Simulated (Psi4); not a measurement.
# SiH3Cl (chlorosilane): PBE0/aug-cc-pVDZ

What is the vertical singlet–triplet gap of SiH3Cl (chlorosilane) at PBE0/aug-cc-pVDZ? The job is set up through a Python script.

The results are computed with Psi4 1.11.

6 further runs of the same task are left out: 4 that didn't finish, 2 set aside as unsound or not needed.

**What was measured.**

NIST CCCBDB quotes, for the gas: dipole moment 1.31 D.

The results are compared with them further down.

## 1. The system as given

SiH3Cl has 5 atoms, charge 0, and is taken as a singlet. SMILES: `[SiH3]Cl`. The shape is that of a PBE0-D4/def2-TZVP optimisation.

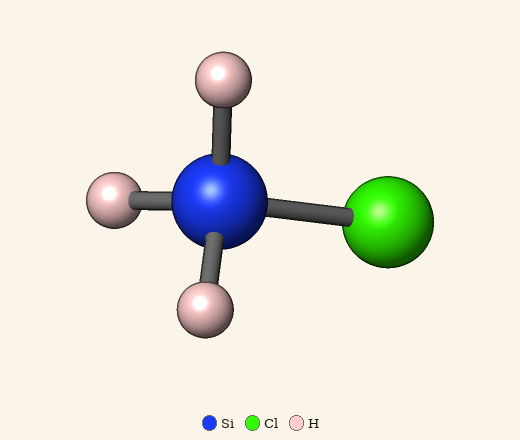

The structure, seen from a chosen angle (silicon blue, chlorine green, hydrogen pink).

## 2. A single-point energy at PBE0/aug-cc-pVDZ

calc.py

```python
import psi4

psi4.set_memory(1600000000)
psi4.set_num_threads(1)
psi4.core.set_output_file('run.log', False)

mol = psi4.geometry("""
0 1
Si    -0.112000     0.018600    -0.030900
Cl     1.838300    -0.513500     0.329900
H     -0.950900    -0.488300     1.079100
H     -0.534700    -0.585700    -1.314900
H     -0.190800     1.495400    -0.104700
symmetry c1
no_reorient
no_com
""")

options = {'basis': 'aug-cc-pVDZ', 'reference': 'rks', 'puream': True, 'e_convergence': 1e-09, 'd_convergence': 1e-08, 'scf_type': 'pk', 'dft_radial_points': 99, 'dft_spherical_points': 590}
psi4.set_options(options)

energy_value = psi4.energy("pbe0")
print(f'pbe0 energy: {energy_value:.10f} Eh')
for k, v in sorted(psi4.core.scalar_variables().items()):
    print(f'{k:45s} {v:18.10f}')
```

Launch:

```
$ python calc.py
```

run.log:

```text
[...]
  Running in c1 symmetry.
[...]
  Nuclear repulsion =   86.337218216617615
[...]
  Multiplicity = 1
[...]
  Nalpha       = 17
  Nbeta        = 17
[...]
    Number of basis functions: 81
[...]
   @RKS iter   1:  -751.22417819932070   -2.40417e-01   2.64764e-03 DIIS/ADIIS
[...]
   @RKS iter   9:  -751.25622230040858   -6.82121e-12   2.45172e-09 DIIS
[...]
    Orbital Energies [Eh]
    ---------------------
    Doubly Occupied:
       1A   -101.717188     2A    -66.312765     3A     -9.534284
       4A     -7.266557     5A     -7.260331     6A     -7.260331
       7A     -5.379441     8A     -3.715623     9A     -3.711953
      10A     -3.711953    11A     -0.856203    12A     -0.570619
      13A     -0.410166    14A     -0.400029    15A     -0.400022
      16A     -0.331535    17A     -0.331529
[...]
  @RKS Final Energy:  -751.25622230040858
   => Energetics <=
    Nuclear Repulsion Energy =             86.3372182166176145
    One-Electron Energy =               -1210.1240014181271363
    Two-Electron Energy =                 410.3021951143947490
    DFT Exchange-Correlation Energy =     -37.7716342132936944
    Empirical Dispersion Energy =           0.0000000000000000
    VV10 Nonlocal Energy =                  0.0000000000000000
    Total Energy =                       -751.2562223004084672
[...]
 Multipole Moments:
 ------------------------------------------------------------------------------------
     Multipole            Electronic (a.u.)      Nuclear  (a.u.)        Total (a.u.)
 ------------------------------------------------------------------------------------
 L = 1.  Multiply by 2.5417464519 to convert [e a0] to [Debye]
 Dipole X            :        -53.4461142           52.9249927           -0.5211216
 Dipole Y            :         15.3501633          -15.2079489            0.1422144
 Dipole Z            :         -9.2336759            9.1372038           -0.0964721
 Magnitude           :                                                    0.5487253
[...]
```

Standard output:

```text
pbe0 energy: -751.2562223004 Eh
CURRENT ENERGY                                   -751.2562223004
CURRENT REFERENCE ENERGY                         -751.2562223004
DD SOLVATION ENERGY                                 0.0000000000
DFT FUNCTIONAL TOTAL ENERGY                      -751.2562223004
DFT TOTAL ENERGY                                 -751.2562223004
DFT VV10 ENERGY                                     0.0000000000
DFT XC ENERGY                                     -37.7716342133
GRID ELECTRONS ALPHA                               17.0000000997
GRID ELECTRONS BETA                                17.0000000997
GRID ELECTRONS TOTAL                               34.0000001993
NUCLEAR REPULSION ENERGY                           86.3372182166
ONE-ELECTRON ENERGY                             -1210.1240014181
PCM POLARIZATION ENERGY                             0.0000000000
PE ENERGY                                           0.0000000000
SCF ITERATION ENERGY                             -751.2562223004
SCF ITERATIONS                                      9.0000000000
SCF TOTAL ENERGY                                 -751.2562223004
TWO-ELECTRON ENERGY                               410.3021951144
XC GRID RADIAL POINTS                              99.0000000000
XC GRID SPHERICAL POINTS                          590.0000000000
XC GRID TOTAL POINTS                           282717.0000000000
```

It took 25 s on 1 thread of Intel Xeon Platinum 8259CL at 2.50GHz (Skylake/Cascade Lake), shared host; peak memory 1 GiB.

## 3. The triplet: energy and gradient at UPBE0/aug-cc-pVDZ

job.py

```python
import psi4

psi4.set_memory('1600 MB')
psi4.set_num_threads(1)
psi4.core.set_output_file('run.log', False)

molecule = psi4.geometry("""
0 3
Si    -0.112000     0.018600    -0.030900
Cl     1.838300    -0.513500     0.329900
H     -0.950900    -0.488300     1.079100
H     -0.534700    -0.585700    -1.314900
H     -0.190800     1.495400    -0.104700
symmetry c1
""")

psi4.set_options({
    'basis': 'aug-cc-pVDZ',
    'reference': 'uks',
    'puream': True,
    'e_convergence': 1e-09,
    'd_convergence': 1e-08,
    'scf_type': 'pk',
    'dft_radial_points': 99,
    'dft_spherical_points': 590,
    'maxiter': 100,
})

energy_value, wavefunction = psi4.gradient("pbe0", return_wfn=True)
psi4.oeprop(wavefunction, "MULLIKEN_CHARGES", "LOWDIN_CHARGES", "WIBERG_LOWDIN_INDICES")
print('gradient / Eh bohr^-1')
print(energy_value.np.round(6))
print(f'energy = {wavefunction.energy():.10f} Eh')
```

Launch:

```
$ python job.py
```

run.log:

```text
[...]
  Running in c1 symmetry.
[...]
  Nuclear repulsion =   86.337218216617615
[...]
  Multiplicity = 3
[...]
  Nalpha       = 18
  Nbeta        = 16
[...]
    Number of basis functions: 81
[...]
   @UKS iter   1:  -750.92003322333176    6.37276e-02   3.64976e-03 DIIS/ADIIS
[...]
   @UKS iter  24:  -751.00233685775811   -1.11413e-11   3.25690e-09 DIIS
[...]
   @S^2 Observed:                2.005532630E+00
[...]
  @UKS Final Energy:  -751.00233685775811
   => Energetics <=
    Nuclear Repulsion Energy =             86.3372182166176145
    One-Electron Energy =               -1208.7058454158982386
    Two-Electron Energy =                 409.0631202559127360
    DFT Exchange-Correlation Energy =     -37.6968299143902357
    Empirical Dispersion Energy =           0.0000000000000000
    VV10 Nonlocal Energy =                  0.0000000000000000
    Total Energy =                       -751.0023368577581095
[...]
 Multipole Moments:
 ------------------------------------------------------------------------------------
     Multipole            Electronic (a.u.)      Nuclear  (a.u.)        Total (a.u.)
 ------------------------------------------------------------------------------------
 L = 1.  Multiply by 2.5417464519 to convert [e a0] to [Debye]
 Dipole X            :          5.3448093           -4.9863142            0.3584951
 Dipole Y            :         -1.5386070            1.3603234           -0.1782836
 Dipole Z            :          1.1269701           -0.9222995            0.2046706
 Magnitude           :                                                    0.4496597
[...]
  -Total Gradient:
     Atom            X                  Y                   Z
    ------   -----------------  -----------------  -----------------
       1        0.065847072108    -0.033461671157     0.038807776876
       2       -0.083165300102     0.023804229323    -0.017300859440
       3        0.012618890538     0.006969847081    -0.015570750033
       4        0.003763331275     0.009883639084     0.002002308684
       5        0.000938445806    -0.007196899456    -0.007938113216
[...]
  Mulliken Charges: (a.u.)
   Center  Symbol    Alpha    Beta     Spin     Total
       1    SI     7.85061  6.83582  1.01479 -0.68643
       2    CL     8.82109  8.19726  0.62383 -0.01836
       3     H     0.51414  0.24108  0.27306  0.24478
       4     H     0.40708  0.36291  0.04417  0.23001
       5     H     0.40708  0.36293  0.04415  0.22999
   Total alpha = 18.00000, Total beta = 16.00000, Total charge =  0.00000
  Lowdin Charges: (a.u.)
   Center  Symbol    Alpha    Beta     Spin     Total
       1    SI     7.30810  6.55360  0.75450  0.13829
[...]
```

Standard output:

```text
gradient / Eh bohr^-1
[[ 0.065847 -0.033462  0.038808]
 [-0.083165  0.023804 -0.017301]
 [ 0.012619  0.00697  -0.015571]
 [ 0.003763  0.009884  0.002002]
 [ 0.000938 -0.007197 -0.007938]]
energy = -751.0023368578 Eh
```

It took 85 s on 1 thread of Intel Xeon Platinum 8259CL at 2.50GHz (Skylake/Cascade Lake), shared host; peak memory 1.1 GiB.

## 4. Outcome

At PBE0/aug-cc-pVDZ:

| quantity | value |
| --- | --- |
| singlet: total energy | -751.25622 Eh |
| singlet: dipole moment | 1.39 D |
| singlet: HOMO energy | -9.02 eV |
| singlet: LUMO energy | -0.43 eV |
| singlet: HOMO–LUMO gap | 8.60 eV |
| triplet: total energy | -751.00234 Eh |
| triplet: dipole moment | 1.14 D |
| triplet: HOMO energy (highest over α and β) | -2.68 eV |
| triplet: ⟨S²⟩ | 2.006 |
| triplet: largest force on an atom | 4.536 eV/Å |
| vertical energy of the triplet above the singlet | 6.909 eV |

**Reading.** At this shape the triplet lies 6.91 eV (667 kJ/mol) above the singlet. At PBE0/aug-cc-pVDZ: Experiment gives 1.31 D for the dipole moment (NIST CCCBDB), so the computed value is 0.08 D (6 %) too high. Mulliken charges (triplet) run from -0.69 on Si1 to +0.24 on H3; in a basis this large or diffuse they mean little.
